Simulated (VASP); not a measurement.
# KF: NMR shieldings

What are the shielding tensors of KF? The cell is of the CsCl type, one of the forms listed for this formula. The start is a computed cell from the Materials Project.

Program: VASP 6.6.1. Level of theory: LDA; plane waves and PAW (K_sv, F), in the first sound run; inputs show where later runs differ. Results are calculated unless marked as measured.

### Step 1. The structure

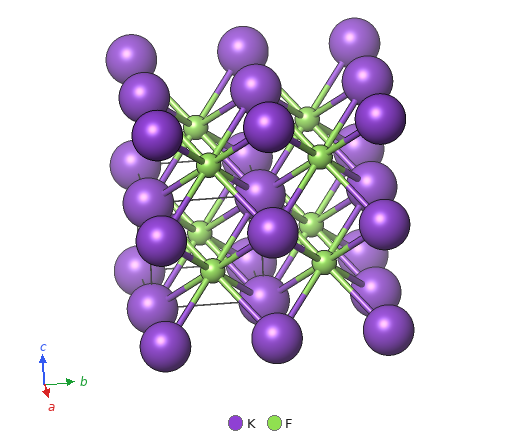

The starting structure, seen slightly off an axis (potassium purple, fluorine green). 2×2×2 cells are drawn. Some periodic images of atoms are drawn too.

Coordinates:

```
K F
1.0
     3.25895    0.00000    0.00000
     0.00000    3.25895    0.00000
     0.00000    0.00000    3.25895
K F
1 1
Cartesian
  0.0000 0.0000 0.0000
  1.6295 1.6295 1.6295
```

### Step 2. Ground state

A ground-state run shows first whether the cell has a gap, which the response steps need; its size sets how fine their mesh has to be.

INCAR reads:

```
SYSTEM = KF
PREC = Accurate
ENCUT = 520
EDIFF = 1E-07
NELM = 100
ISMEAR = 0
SIGMA = 0.01
LREAL = .FALSE.
ALGO = Normal
GGA = CA
NBANDS = 14
LORBIT = 11
LWAVE = .FALSE.
LCHARG = .FALSE.
KPAR = 2
```

POSCAR reads:

```
KF
1.0
    3.2589550000      0.0000000000      0.0000000000
    0.0000000000      3.2589550000      0.0000000000
    0.0000000000      0.0000000000      3.2589550000
K F
1 1
Direct
    0.0000000000      0.0000000000      0.0000000000
    0.5000000000      0.5000000000      0.5000000000
```

KPOINTS reads:

```
Automatic mesh
0
Gamma
6 6 6
0 0 0
```

Potentials, in the order of the species: K_sv and F (PBE family, release 64).

Launch:

```console
$ mpirun -np 2 vasp_std
```

The log of the run:

```text
[banner, memory and clock lines left out]
running    2 mpi-ranks, on    1 nodes
 distrk:  each k-point on    1 cores,    2 groups
 distr:  one band on    1 cores,    1 groups

 POSCAR found type information on POSCAR K F
 POSCAR found :  2 types and       2 ions
|                                                                             |
|               ----> ADVICE to this user running VASP <----                  |
|                                                                             |
|     You enforced a specific xc type in the INCAR file but a different       |
|     [... a line on the potential file left out ...]
|     I HOPE YOU KNOW WHAT YOU ARE DOING!                                     |
|                                                                             |

 LDA part: xc-table for (Slater(with rela. corr.)+CA(PZ))
 , standard interpolation
 POSCAR, INCAR and KPOINTS ok, starting setup
 FFT: planning ... GRIDC
 FFT: planning ... GRID_SOFT
 FFT: planning ... GRID
 WAVECAR not read
 entering main loop
       N       E                     dE             d eps       ncg     rms          rms(c)
DAV:   1     0.107811222166E+03    0.10781E+03   -0.85680E+03   560   0.113E+03
DAV:   2    -0.623347128640E+01   -0.11404E+03   -0.10431E+03   732   0.298E+02
DAV:   3    -0.994170201699E+01   -0.37082E+01   -0.36968E+01   666   0.491E+01
DAV:   4    -0.100294587450E+02   -0.87757E-01   -0.87701E-01   770   0.685E+00
DAV:   5    -0.100309601078E+02   -0.15014E-02   -0.15014E-02   678   0.795E-01    0.536E+00
DAV:   6    -0.906026372163E+01    0.97070E+00   -0.24238E+00   608   0.134E+01    0.419E+00
DAV:   7    -0.899243325982E+01    0.67830E-01   -0.92319E-02   678   0.253E+00    0.243E+00
DAV:   8    -0.895123525966E+01    0.41198E-01   -0.51838E-02   644   0.230E+00    0.378E-01
DAV:   9    -0.895138185681E+01   -0.14660E-03   -0.36160E-03   646   0.600E-01    0.114E-01
DAV:  10    -0.895132886790E+01    0.52989E-04   -0.29770E-04   702   0.166E-01    0.826E-02
DAV:  11    -0.895134535427E+01   -0.16486E-04   -0.25175E-05   658   0.522E-02    0.112E-02
DAV:  12    -0.895134056873E+01    0.47855E-05   -0.73185E-06   644   0.271E-02    0.204E-03
DAV:  13    -0.895134081407E+01   -0.24534E-06   -0.72406E-07   684   0.743E-03    0.234E-03
DAV:  14    -0.895134066352E+01    0.15055E-06   -0.27954E-07   632   0.474E-03    0.317E-04
DAV:  15    -0.895134066455E+01   -0.10314E-08   -0.11677E-08   280   0.953E-04
   1 F= -.89513407E+01 E0= -.89513407E+01  d E =-.118273E-36
```

It took 3 s on 2 MPI ranks of Intel Xeon Platinum 8259CL at 2.50GHz (Skylake/Cascade Lake), shared host; peak memory 0.23 GiB.

The logs omit lines about the potential files and the build; timing stands in the text.

Parts of OUTCAR (step 2):

```text
ion  position               nearest neighbor table
   1  0.000  0.000  0.000-   2 2.82   2 2.82   2 2.82   2 2.82   2 2.82   2 2.82   2 2.82   2 2.82

  LATTYP: Found a simple cubic cell.
 ALAT       =     3.2589550000

 Subroutine GETGRP returns: Found 48 space group operations
 (whereof 48 operations were pure point group operations)

The static configuration has the point symmetry O_h .

 Found     20 irreducible k-points:

   k-points           NKPTS =     20   k-points in BZ     NKDIM =     20   number of bands    NBANDS=     14

   dimension x,y,z NGX =    24 NGY =   24 NGZ =   24
   dimension x,y,z NGXF=    48 NGYF=   48 NGZF=   48

   ENCUT  =  520.0 eV  38.22 Ry    6.18 a.u.   6.06  6.06  6.06*2*pi/ulx,y,z

   NELECT =      16.0000    total number of electrons

 k-points in reciprocal lattice and weights: Automatic mesh
   0.00000000  0.00000000  0.00000000       0.005
   0.16666667  0.00000000  0.00000000       0.028
   0.33333333  0.00000000  0.00000000       0.028
   0.50000000  0.00000000  0.00000000       0.014
   0.16666667  0.16666667  0.00000000       0.056
   0.33333333  0.16666667  0.00000000       0.111
   0.50000000  0.16666667  0.00000000       0.056
   0.33333333  0.33333333  0.00000000       0.056
   0.50000000  0.33333333  0.00000000       0.056
[...]
0.50000000  0.50000000  0.33333333       0.028
   0.50000000  0.50000000  0.50000000       0.005

 average (electrostatic) potential at core
       1 -35.9900       2 -77.3188

 E-fermi :  -2.3998

 k-point     1 :       0.0000    0.0000    0.0000
  band No.  band energies     occupation
    ...
      4     -12.2300      2.00000
      5     -12.2300      2.00000
      6      -2.5375      2.00000
      7      -2.5375      2.00000
      8      -2.5375      2.00000
      9       3.4253      0.00000
     10       5.5904      0.00000
     11       5.5904      0.00000
     12      11.3858      0.00000
     13      11.3858      0.00000
    ...

 k-point     2 :       0.1667    0.0000    0.0000
  band No.  band energies     occupation
    ...
      4     -12.2006      2.00000
      5     -12.2006      2.00000
      6      -2.8967      2.00000
      7      -2.5658      2.00000
      8      -2.5658      2.00000
      9       4.1475      0.00000
     10       5.8083      0.00000
     11       6.2045      0.00000
     12      10.9160      0.00000
     13      10.9160      0.00000
    ...

 k-point     3 :       0.3333    0.0000    0.0000
  band No.  band energies     occupation
    ...
      4     -12.1409      2.00000
      5     -12.1409      2.00000
      6      -3.5021      2.00000
      7      -2.6254      2.00000
      8      -2.6254      2.00000
      9       5.6743      0.00000
     10       6.3228      0.00000
     11       7.4883      0.00000
     12      10.1794      0.00000
     13      10.1794      0.00000
    ...

  Total       -1.2403498     -1.2403498     -1.2403498      0.0000000      0.0000000      0.0000000
  in kB      -57.4142490    -57.4142490    -57.4142490      0.0000000      0.0000000      0.0000000
  external PRESSURE =     -57.4142490 kB  Pullay stress =       0.0000000 kB

  energy-cutoff  :      520.00
  volume of cell :       34.61
      direct lattice vectors                 reciprocal lattice vectors
     3.258955000  0.000000000  0.000000000     0.306846827  0.000000000  0.000000000
     0.000000000  3.258955000  0.000000000     0.000000000  0.306846827  0.000000000
     0.000000000  0.000000000  3.258955000     0.000000000  0.000000000  0.306846827

 POSITION                                       TOTAL-FORCE (eV/Angst)
 -----------------------------------------------------------------------------------
      0.00000      0.00000      0.00000         0.000000      0.000000      0.000000
      1.62948      1.62948      1.62948         0.000000      0.000000      0.000000
 -----------------------------------------------------------------------------------
    total drift:                                0.000000      0.000000     -0.000000

  FREE ENERGIE OF THE ION-ELECTRON SYSTEM (eV)
  ---------------------------------------------------
  free  energy   TOTEN  =        -8.9513406646 eV

  energy  without entropy=       -8.9513406646  energy(sigma->0) =       -8.95134066

 total charge
# of ion       s       p       d       tot
------------------------------------------
    1        1.952   5.517   0.030   7.499
    2        1.721   4.311   0.000   6.032
--------------------------------------------------
tot          3.672   9.828   0.030  13.531

[... 3 further parts left out ...]
```

The gap is read on the k-mesh alone, so it is an upper bound where the band edges lie off the mesh. The PAW data sets were made with PBE, though LDA sets exist; this is a small mismatch.

A gap read on the k-mesh alone can miss the band edges.

Numbers from this step:

- free energy (TOTEN): -8.951 eV
- Fermi energy: -2.400 eV
- pressure: -5.741 GPa
- gap on the k-mesh: 5.912 eV
- least direct gap on the k-mesh: 5.963 eV

The cell has a gap of 5.91 eV on this mesh and a pressure of -5.7 GPa, which holds the misfit of the given cell and coordinates with this functional, and any error of cutoff, mesh and data sets.

(Part 1 of 2 ends here.)

[Lines on the potential files, build, host, timing and source positions are cut from VASP's logs without a mark.]

[Logs are printed without paths, hosts, clocks, repeated set-up lines and the standing remarks that a program may print on its own settings, such as how far it seeks lower states.]

[Hosts, paths, dates, database ids (printed as entryN), source tags and the programs' standing remarks are cut or masked in the printed files.]
